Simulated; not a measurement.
# Mg2Ge (Fm-3m): modes against uniaxial strain along [001]

Aim: how do the optical modes of Mg2Ge (Fm-3m) shift and split under this strain?

Method: DFT PBEsol, scalar-relativistic, plane waves, PAW; PAW set soft_1.

The database entry behind the starting cell differs from later determinations by our own check (0.1 to 0.3 % short, probably kX units), so it need not match the best structure at ambient conditions.

## (1) Set-up

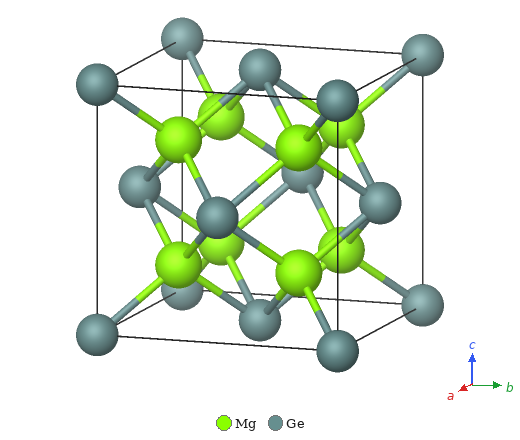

The cell as given, slightly off an axis (magnesium green, germanium teal). This picture shows the conventional cell, with its axes. Some periodic images of atoms are drawn too.

## (2) Bringing the structure to rest

Harmonic phonons are second derivatives at a point where the forces vanish, and they are wanted at zero stress, so atoms and cell are relaxed first.

input.yaml

```yaml
crystal:
  lattice:
    - [0.0, 3.189, 3.189]
    - [3.189, 0.0, 3.189]
    - [3.189, 3.189, 0.0]
  atoms:
    - { symbol: Mg, position: [0.25, 0.25, 0.25] }
    - { symbol: Mg, position: [0.75, 0.75, 0.75] }
    - { symbol: Ge, position: [0.0, 0.0, 0.0] }
kpoints:
  mp_grid: { grid: [10, 10, 10] }
hamiltonian:
  xc: pbesol
  pseudopotentials: { kind: paw, paw: { folder: soft_1 }, xc_functional: pbe }
scf:
  occupations: { method: gaussian, width: 0.01 }
output:
  forces: true
  stress: true
  eigenvalues: true
relax:
  adjacent_minimum: "off"
  f_tol: 0.005
  max_steps: 80
  cell: { stress_tol: 0.05 }
```

Started as:

```console
$ dft run input.yaml --threads 4 --pin off --max-ram 10240MiB --backend cpu --events-out ev --progress --plain --runs-dir out
```

Numbers of over 12 decimals in the logs are rounded to 6 here.

The log of the run:

```text
Engine: dft, aarch64-unknown-linux-gnu
Pseudopotentials: kind: paw
Pseudopotential: Mg, paw, valence charge 10, recommended cutoff 420 eV (normal), soft_1/Mg.paw
Pseudopotential: Ge, paw, valence charge 14, recommended cutoff 420 eV (normal), soft_1/Ge.paw
Functional definition: PBEsol
  exchange = pbesol_x
  correlation = pbesol_c
Crystal: 3 atoms, lattice volume = 64.862 Å³
Basis set: ecut = 420 eV, 1243 PW (Γ), exchange–correlation on 64×64×64 points (8 copies of the dense FFT grid, shifted against one another)
Bands: 21, of which v1, the nominal top of the filled ones, is band 17 counted from 1 (16 counted from 0)
Symmetry: 48 space group operations
Space group: Fm-3m (ITA 225), of the structure as read, at distance tolerance 4.0e-5 Å
k-points: 47 of 1000
Non-local potential: Mg, projectors of the file, l = 0: 3, l = 1: 2, l = 2: 1
Non-local potential: Ge, projectors of the file, l = 0: 2, l = 1: 2, l = 2: 3, l = 3: 1
PAW form: soft (Blöchl's): semilocal exchange-correlation on the pseudo side does not see the compensation charge
PAW frozen core: Mg, regenerated for the run's functional, and the local potential with it (the file was generated under x = pbe(κ = 0.804, μ = 0.219515), c = pbe(β = 0.066725))
PAW frozen core: Ge, regenerated for the run's functional, and the local potential with it (the file was generated under x = pbe(κ = 0.804, μ = 0.219515), c = pbe(β = 0.066725))
PAW one-centre angular grid: Mg, 110 points (default); XC on 64 Gauss nodes
PAW one-centre angular grid: Ge, 590 points (default); XC on 64 Gauss nodes
Initial density: superposition of atomic densities (chi_scale 0.1, normalization cell, long waves kept (reshape's long-wave potential 0.00 eV rms))
Initial wavefunctions: pseudopotential atomic-orbital guess
Functional: x = pbesol(κ = 0.804, μ = 0.123457), c = pbesol(β = 0.046)
SCF iter   1: F=—  HF=-8078.546802 eV  |F-HF|=—  |Δ(HF+E_count)|=         —  Δρ=3.25e-2  dr2=5.53e-1  ethr=3.10e-3  ⟨swp⟩=6.1  Hψ=4444  notcnv=0
preconditioner: auto → none  [insulator: Δε(μ)=0.253 eV  Ē_g=7.514 eV  σ=0.010 eV  W_gap=1.00  n_scr=14 (ndim 8)  ℏωp=13.0 eV  f_vac=0.000  D(μ)=0.00/eV (n_scr^D=0)  ε∞_Penn≈4.0]
SCF iter   2: F=—  HF=-8078.452302 eV  |F-HF|=—  |Δ(HF+E_count)|=   9.45e-2  Δρ=1.32e-2  dr2=8.56e-2  ethr=1.63e-3  ⟨swp⟩=2.0  Hψ=1973  notcnv=0
SCF iter   3: F=—  HF=-8078.463223 eV  |F-HF|=—  |Δ(HF+E_count)|=   1.09e-2  Δρ=3.07e-3  dr2=5.22e-3  ethr=2.52e-4  ⟨swp⟩=2.0  Hψ=1598  notcnv=0
SCF iter   4: F=—  HF=-8078.462072 eV  |F-HF|=—  |Δ(HF+E_count)|=   1.15e-3  Δρ=1.35e-3  dr2=4.76e-4  ethr=1.54e-5  ⟨swp⟩=2.5  Hψ=1646  notcnv=0
SCF iter   5: F=—  HF=-8078.462396 eV  |F-HF|=—  |Δ(HF+E_count)|=   3.24e-4  Δρ=2.65e-4  dr2=4.35e-5  ethr=1.40e-6  ⟨swp⟩=2.0  Hψ=1595  notcnv=0
SCF iter   6: F=—  HF=-8078.462376 eV  |F-HF|=—  |Δ(HF+E_count)|=   2.04e-5  Δρ=1.23e-5  dr2=3.54e-8  ethr=2.94e-10  ⟨swp⟩=5.1  Hψ=5408  notcnv=0
SCF iter   7: F=-8078.462376 eV  HF=-8078.462376 eV  |F-HF|=1.09e-9  |Δ(HF+E_count)|=   5.81e-8  Δρ=2.29e-6  dr2=1.37e-9  ethr=1.04e-10  ⟨swp⟩=4.3  Hψ=3311  notcnv=0
SCF 1 converged in 7 iterations: F = -8078.462376 eV  dr2 = 1.37e-9
  greatest PAW one-centre occupation: 1.000 electrons in one spin orbital (limit 2), on the Mg atom at site 1 (counted from 0), in its partial waves of l = 0
relax step   1: F+E_penalty+E_count = -8078.46237582 eV  Δ(F+E_penalty+E_count) = +0.000e0 eV  max|allowed force component| = 3.392e-17 eV/Å  Δτ_max = 0.0000 Å  P = -0.345 GPa  Ω = 64.862 Å³  (7 SCF iters, dr2 threshold 1.00e-7 eV, accepted)
Crystal: 3 atoms, lattice volume = 64.343 Å³
Initial density: handed on by an earlier stage of this run
Initial wavefunctions: those handed on with the density
iter 1 solved again at ethr=1.58e-7 eV; its pass at ethr=3.10e-3 eV (dr2=5.36e-5 eV) is discarded
SCF iter   1: F=—  HF=-8078.462867 eV  |F-HF|=—  |Δ(HF+E_count)|=         —  Δρ=2.40e-4  dr2=5.01e-5  ethr=1.58e-7  ⟨swp⟩=2.5  Hψ=5357  notcnv=0
preconditioner: auto → none  [insulator: Δε(μ)=0.083 eV  Ē_g=7.441 eV  σ=0.010 eV  W_gap=1.00  n_scr=14 (ndim 8)  ℏωp=13.1 eV  f_vac=0.021  D(μ)=0.00/eV (n_scr^D=0)  ε∞_Penn≈4.1]
SCF iter   2: F=—  HF=-8078.462852 eV  |F-HF|=—  |Δ(HF+E_count)|=   1.45e-5  Δρ=1.12e-4  dr2=8.45e-6  ethr=1.47e-7  ⟨swp⟩=1.0  Hψ=987  notcnv=0
SCF iter   3: F=-8078.462851 eV  HF=-8078.462851 eV  |F-HF|=5.24e-8  |Δ(HF+E_count)|=   1.26e-6  Δρ=1.53e-5  dr2=1.30e-7  ethr=8.75e-10  ⟨swp⟩=4.0  Hψ=4038  notcnv=0
SCF 2 converged in 3 iterations: F = -8078.462851 eV  dr2 = 1.30e-7
relax step   2: F+E_penalty+E_count = -8078.46285069 eV  Δ(F+E_penalty+E_count) = -4.749e-4 eV  max|allowed force component| = 4.857e-17 eV/Å  Δτ_max = 0.0000 Å  P = +0.073 GPa  Ω = 64.343 Å³  energy of the carried Pulay correction = +2.944e-5 eV  (3 SCF iters, dr2 threshold 2.98e-7 eV, accepted)
Crystal: 3 atoms, lattice volume = 64.433 Å³
iter 1 solved again at ethr=2.79e-9 eV; its pass at ethr=3.10e-3 eV (dr2=9.48e-7 eV) is discarded
SCF iter   1: F=—  HF=-8078.462870 eV  |F-HF|=—  |Δ(HF+E_count)|=         —  Δρ=2.95e-5  dr2=8.17e-7  ethr=2.79e-9  ⟨swp⟩=3.0  Hψ=5415  notcnv=0
preconditioner: auto → none  [insulator: Δε(μ)=0.082 eV  Ē_g=7.434 eV  σ=0.010 eV  W_gap=1.00  n_scr=14 (ndim 8)  ℏωp=13.1 eV  f_vac=0.023  D(μ)=0.00/eV (n_scr^D=0)  ε∞_Penn≈4.1]
SCF iter   2: F=—  HF=-8078.462866 eV  |F-HF|=—  |Δ(HF+E_count)|=   4.27e-6  Δρ=1.38e-5  dr2=1.43e-7  ethr=2.40e-9  ⟨swp⟩=2.1  Hψ=1535  notcnv=0
SCF iter   3: F=-8078.462866 eV  HF=-8078.462866 eV  |F-HF|=1.01e-8  |Δ(HF+E_count)|=   3.75e-8  Δρ=2.98e-6  dr2=8.23e-9  ethr=3.93e-11  ⟨swp⟩=2.9  Hψ=3809  notcnv=0
SCF 3 converged in 3 iterations: F = -8078.462866 eV  dr2 = 8.23e-9
relax step   3: F+E_penalty+E_count = -8078.46286594 eV  Δ(F+E_penalty+E_count) = -1.525e-5 eV  max|allowed force component| = 6.900e-17 eV/Å  Δτ_max = 0.0000 Å  P = -0.001 GPa  Ω = 64.433 Å³  energy of the carried Pulay correction = +2.431e-5 eV  (3 SCF iters, dr2 threshold 1.33e-8 eV, accepted)
Initial wavefunctions: pseudopotential atomic-orbital guess (no wavefunctions were taken with the density)
iter 1 solved again at ethr=4.00e-8 eV; its pass at ethr=3.10e-3 eV (dr2=1.36e-5 eV) is discarded
SCF iter   1: F=—  HF=-8078.462846 eV  |F-HF|=—  |Δ(HF+E_count)|=         —  Δρ=3.92e-6  dr2=9.11e-9  ethr=4.00e-8  ⟨swp⟩=4.0  Hψ=7382  notcnv=0
SCF iter   2: F=—  HF=-8078.462842 eV  |F-HF|=—  |Δ(HF+E_count)|=   3.54e-6  Δρ=1.76e-6  dr2=6.06e-10  ethr=2.68e-11  ⟨swp⟩=2.8  Hψ=1954  notcnv=0
SCF iter   3: F=—  HF=-8078.462842 eV  |F-HF|=—  |Δ(HF+E_count)|=  3.69e-10  Δρ=8.53e-7  dr2=1.89e-10  ethr=1.78e-12  ⟨swp⟩=2.0  Hψ=1410  notcnv=0
SCF iter   4: F=-8078.462842 eV  HF=-8078.462842 eV  |F-HF|=1.82e-12  |Δ(HF+E_count)|=  6.91e-11  Δρ=7.56e-8  dr2=1.75e-12  ethr=1.00e-12  ⟨swp⟩=4.4  Hψ=4598  notcnv=0
SCF 4 converged in 4 iterations: F = -8078.462842 eV  dr2 = 1.75e-12
relax step   4: F+E_penalty+E_count = -8078.46284204 eV  Δ(F+E_penalty+E_count) = +2.390e-5 eV  max|allowed force component| = 7.710e-17 eV/Å  Δτ_max = 0.0000 Å  P = -0.000 GPa  Ω = 64.433 Å³  stress off target by 4.67e-4 GPa  SCF on the basis re-selected at this cell (its energy is not comparable with the rows above)  (4 SCF iters)
basis re-selected at this cell: Δ(F+E_penalty+E_count) = +2.390e-5 eV, ΔP = +0.000 GPa vs the last step (what re-selecting the basis moved, of the pressure what is left beyond the Pulay correction that the steps carried, after the strain that the cell walked since its last selection, with what the two solves' SCF thresholds leave and, on support functions, any second-order correction that the steps lacked; it is no m [...]
SCF converged after 4 iterations
Free energy (F): -8078.462842 eV
Harris-Foulkes:  -8078.462842 eV  (|F-HF|=1.82e-12)
Internal energy: -8078.462842 eV  (E = F + TS)
E sigma→0 (E₀):  -8078.462842 eV
Fermi energy:    6.899770 eV
--- Per-component energies (eV) ---
  E_band       = -849.864907
  E_kinetic    = 233.668528
  E_local      = -5694.027558  (includes V_loc(G=0)·N_el)
  E_nonlocal   = 610.539239
  E_hartree    = 2255.360300
  E_xc         = -124.032826
  E_vxc        = -133.843157  (∫ρ·V_xc dr)
  E_paw        = -2552.264597  (= ΣΔE_a)
  E_vpaw       = -376.922241  (= ΣTr[D̂ρ^β])
  E_aug_tail   = -0.000311  (compensation charges beyond the density's cutoff)
  E_ewald      = -2808.741280
  E_core_change = 1.035662  (= ΣΔE_core)
  E_smearing   = -0.000000  (= −TS)
  E_closure    = 0.000000  (closes the sum)
  Σ components = -8078.462842   (vs F -8078.462842, Δ=0.00e0)
--- Forces (eV/Å), atoms counted from 1 ---
  atom   1  Mg     0.00000000     0.00000000     0.00000000
  atom   2  Mg    -0.00000000    -0.00000000    -0.00000000
  atom   3  Ge     0.00000000    -0.00000000     0.00000000
  max |Σ_I F_I| component: 4.63e-17 eV/Å
--- Stress (GPa, compression-positive) ---
       -0.000467      -0.000000      -0.000000
       -0.000000      -0.000467      -0.000000
       -0.000000      -0.000000      -0.000467
  P = ⅓ Tr σ = -0.0005 GPa (-0.005 kbar)
--- Band table (eV; the first three rows and the last of 47) ---
  k-point 0: bands = [... 13 lower, -2.9321, 6.8588, 6.8588, 6.8588, 7.8929, 9.6981, 9.6981, 9.6981]
  k-point 1: bands = [... 13 lower, -2.8477, 5.8488, 6.7528, 6.7528, 8.4576, 9.8901, 9.8901, 9.9630]
  k-point 2: bands = [... 13 lower, -2.6046, 4.4810, 6.5279, 6.5279, 8.4161, 10.1599, 10.1599, 11.0466]
  k-point 46: bands = [... 13 lower, -1.1893, 2.8693, 3.5301, 4.1744, 9.0587, 9.7535, 11.2064, 11.6581]
--- Relaxed structure (3 steps of the walk, 3 accepted, 1 SCFs on fresh bases) ---
  F+E_penalty+E_count = -8078.46284204 eV   max|allowed force component| = 7.710e-17 eV/Å   (the final SCF, on the basis selected at the relaxed cell)
  cell:  # Å, volume = 64.4332 Å³
    - [0, 3.181948, 3.181948]
    - [3.181948, 0, 3.181948]
    - [3.181948, 3.181948, 0]
  atoms:
    - { symbol: Mg, position: [0.25, 0.25, 0.25] }
    - { symbol: Mg, position: [0.750000, 0.750000, 0.750000] }
    - { symbol: Ge, position: [0, 0, 0] }
```

The job ended after 4 s (4 threads of Arm Neoverse V1, shared host; peak memory 0.39 GiB).

The steps of the relaxation:

```csv
step,energy less that of the first step (eV),largest force component (eV/Å),pressure (GPa),volume (Å³)
1,0.0000,0.0000,-0.34,64.86
2,-0.0005,0.0000,0.07,64.34
3,-0.0005,0.0000,0.00,64.43
4*,-0.0005,0.0000,0.00,64.43
```

Relaxation steps marked * repeat the geometry before them on a plane-wave basis chosen anew for their cell, so energy and pressure can jump there.

The run keeps the 48 symmetry operations that it works with, so distortions that break them were not tested.

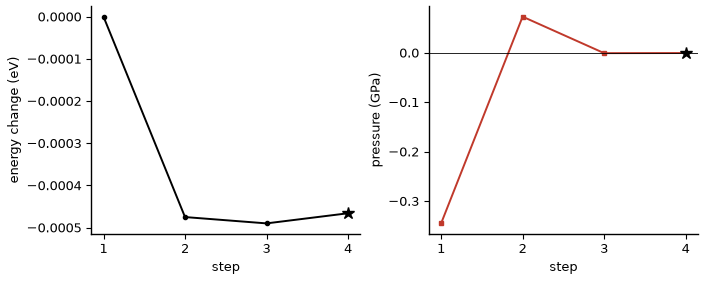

Energy and pressure along the relaxation. Stars mark steps on a basis chosen anew.

```csv
"conventional cell, symmetrised",before,after,change
a (Å),6.378,6.364,-0.2 %
b (Å),6.378,6.364,-0.2 %
c (Å),6.378,6.364,-0.2 %
volume (Å³/atom),21.62,21.48,-0.7 %
```

Final coordinates:

```xyz
3
Lattice="0.0000 3.1819 3.1819 3.1819 0.0000 3.1819 3.1819 3.1819 0.0000" Properties=species:S:1:pos:R:3 pbc="T T T"
Mg    1.5910    1.5910    1.5910
Mg    4.7729    4.7729    4.7729
Ge    0.0000    0.0000    0.0000
```

Numbers from this step:

```
pressure          : -4.67e-4 GPa
gap on the k-mesh : 0.08199 eV
volume per atom   : 21.48 Å³
```

In this step the volume went from 21.62 to 21.48 Å³/atom.

## (3) Tight relaxation

Phonons need small forces and stress, so the relaxation is finished with tight tolerances on 12×12×12 k points.

input.yaml, the sections that differ from step 2:

```yaml
crystal:
  lattice:
    - [0.0, 3.1819484385, 3.1819484385]
    - [3.1819484385, 0.0, 3.1819484385]
    - [3.1819484385, 3.1819484385, 0.0]
  atoms:
    - { symbol: Mg, position: [0.25, 0.25, 0.25] }
    - { symbol: Mg, position: [0.75, 0.75, 0.75] }
    - { symbol: Ge, position: [0.0, 0.0, 0.0] }
kpoints:
  mp_grid: { grid: [12, 12, 12] }
relax:
  adjacent_minimum: "off"
  f_tol: 0.001
  max_steps: 60
  cell: { stress_tol: 0.01 }
# hamiltonian, scf, output: as in step 2
```

The log of the run:

```text
[...]
Crystal: 3 atoms, lattice volume = 64.433 Å³
Basis set: ecut = 420 eV, 1243 PW (Γ), exchange–correlation on 64×64×64 points (8 copies of the dense FFT grid, shifted against one another)
Bands: 21, of which v1, the nominal top of the filled ones, is band 17 counted from 1 (16 counted from 0)
Symmetry: 48 space group operations
[...]
k-points: 72 of 1728
[...]
--- Relaxed structure (1 steps of the walk, 1 accepted, 1 SCFs on fresh bases) ---
[...]
cell:  # Å, volume = 64.4332 Å³
    - [0.0, 3.1819484385, 3.1819484385]
    - [3.1819484385, 0.0, 3.1819484385]
    - [3.1819484385, 3.1819484385, 0.0]
  atoms:
    - { symbol: Mg, position: [0.25, 0.25, 0.25] }
    - { symbol: Mg, position: [0.750000, 0.750000, 0.750000] }
    - { symbol: Ge, position: [0.0, 0.0, 0.0] }
[key lines of the parts left out:]
SCF converged after 5 iterations
Free energy (F): -8078.463689 eV
Fermi energy:    6.899448 eV
P = ⅓ Tr σ = 0.0051 GPa (0.051 kbar)
```

Elapsed: 3.5 s, on 4 threads; peak memory 0.4 GiB.

Little changed from the start: no atom moved by 0.005 Å and no cell edge by 0.1 %.

This step gave:

```yaml
pressure: 0.005096 GPa
gap_on_the_k_mesh: 0.08256 eV
```

The forces vanish by symmetry and the pressure is 0.005 GPa, within the tolerances set. The cell now holds 21.48 Å³/atom.

## (4) Zone-centre response at rest

Phonons follow from the second derivative of the energy, found here by linear response.

The modes at rest are the reference of the series.

input.yaml: that of step 3 with these lines changed.

```diff
@@ -17,9 +17,4 @@
 output:
-  forces: true
-  stress: true
   eigenvalues: true
-relax:
-  adjacent_minimum: "off"
-  f_tol: 0.001
-  max_steps: 60
-  cell: { stress_tol: 0.01 }
+phonons:
+  method: dfpt
```

The log of the run:

```text
zone centre: on kpoints.mp_grid the ground state, and the responses unless they are solved on pairs of k-points, stand on 163 of the mesh's 1728 k-points, reduced under 8 symmetry operations, with k and −k counted as one. Each operation leaves every solved displacement unchanged or reverses it
[...]
Crystal: 3 atoms, lattice volume = 64.433 Å³
Basis set: ecut = 420 eV, 1243 PW (Γ), exchange–correlation on 64×64×64 points (8 copies of the dense FFT grid, shifted against one another)
Bands: 21, of which v1, the nominal top of the filled ones, is band 17 counted from 1 (16 counted from 0)
Symmetry: 48 space group operations
k-points: 163 of 1728 (irreducible under 8 space group operations, time reversal used)
[...]
SCF iter   1: F=—  HF=-8078.548811 eV  |F-HF|=—  |Δ(HF+E_count)|=         —  Δρ=3.26e-2  dr2=5.54e-1  ethr=3.10e-3  ⟨swp⟩=6.1  Hψ=15462  notcnv=0
[...]
SCF iter   9: F=-8078.463689 eV  HF=-8078.463689 eV  |F-HF|=0.00e0  |Δ(HF+E_count)|=  8.19e-12  Δρ=2.18e-8  dr2=1.07e-13  ethr=1.00e-12  ⟨swp⟩=5.2  Hψ=13899  notcnv=0
the search or the solves at the SCF's close seem to have found levels that the self-consistency loop had missed (the run counts 2). By its estimate they hold under 1e-12 electrons; where the run keeps them, the occupations were computed again with them
SCF 1 converged in 9 iterations: F = -8078.463689 eV  dr2 = 1.07e-13
[...]
DFPT response loops at Γ: preconditioner auto → Resta (q_TF=auto, 2.453 Å⁻¹)  ε∞=27.0 (no band partly filled); β = 1.00, the filter's whole step (`scf.mixing.beta` (0.50) is not read by the response loops at its default; to damp them type it under 1.00, their step now; it binds the ground state too); Broyden in place of MSR1
SCF converged after 9 iterations
Free energy (F): -8078.463689 eV
[...]
Internal energy: -8078.463689 eV  (E = F + TS)
E sigma→0 (E₀):  -8078.463689 eV
Fermi energy:    6.899448 eV
[...]
--- Band table (eV; the first three rows and the last of 163) ---
  k-point 0: bands = [... 13 lower, -2.9327, 6.8582, 6.8582, 6.8582, 7.8925, 9.6980, 9.6980, 9.6980]
  k-point 1: bands = [... 13 lower, -2.8739, 6.0739, 6.7823, 6.7823, 8.3838, 9.8366, 9.8366, 9.8598]
  k-point 2: bands = [... 13 lower, -2.7023, 4.9296, 6.6061, 6.6061, 8.4873, 10.1046, 10.1046, 10.6333]
  k-point 162: bands = [... 13 lower, -1.1870, 3.1719, 3.1719, 4.1244, 9.5963, 10.5904, 10.6732, 10.6732]
--- Phonons (Γ-DFPT): 2 representative perturbations + reference, on 163 of 1728 k-points (Σ response iterations 6) ---
  k mesh reduced under 8 symmetry operations, with k and −k counted as one. Each operation leaves every solved displacement unchanged or reverses it
  ASR residual: 2.300e-5 → 0.000e0 eV/Å²; symmetrization residual: 4.845e-7 eV/Å²
  ASR residual per site (eV/Å²): 2.30e-5 2.30e-5 7.03e-7
  Γ frequencies (cm⁻¹): 0.00 0.00 0.00 215.80 215.80 215.80 255.43 255.43 255.43
  non-analytic LO–TO correction: not included (Born effective charges unavailable; polar crystals: no LO–TO splitting at Γ)
```

The job ended after 16 s (4 threads; peak memory 0.85 GiB).

Numbers from this step:

| Quantity | Value |
| --- | --- |
| sum-rule residual before enforcement | 2.30e-5 eV/Å² |
| point group | m-3m |
| highest optical mode at the zone centre (no LO-TO term) | 255.4 cm⁻¹ |
| lowest optical zone-centre mode | 215.8 cm⁻¹ |

Without the LO-TO term. Patterns of degenerate modes are one choice out of their space. Modes at Γ, with each element's share of the kinetic energy:

```csv
mode,frequency (cm⁻¹),symmetry,Mg %,Ge %
1,0.0,acoustic,40,60
2,0.0,acoustic,40,60
3,0.0,acoustic,40,60
4,215.8,T1u,60,40
5,215.8,T1u,60,40
6,215.8,T1u,60,40
7,255.4,T2g,100,0
8,255.4,T2g,100,0
9,255.4,T2g,100,0
```

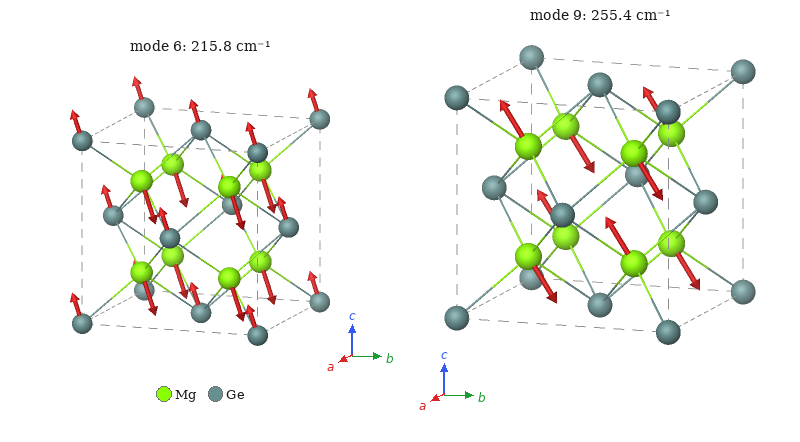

Displacement patterns of modes 6 and 9 at Γ; arrows are exaggerated. Some periodic images of atoms are drawn too.

Before it was imposed, the acoustic sum rule was missed by 2.3e-5 eV/Å². Small misses are needed for a sound result but don't prove that mesh and cutoff are converged. The lowest optical mode is real, 216 cm⁻¹.

(Continued in part 2 of 2.)

[Logs are printed without paths, hosts, clocks, repeated set-up lines and the standing remarks that a program may print on its own settings, such as how far it seeks lower states.]

[Hosts, paths, dates, database ids (printed as entryN), source tags and the programs' standing remarks are cut or masked in the printed files.]
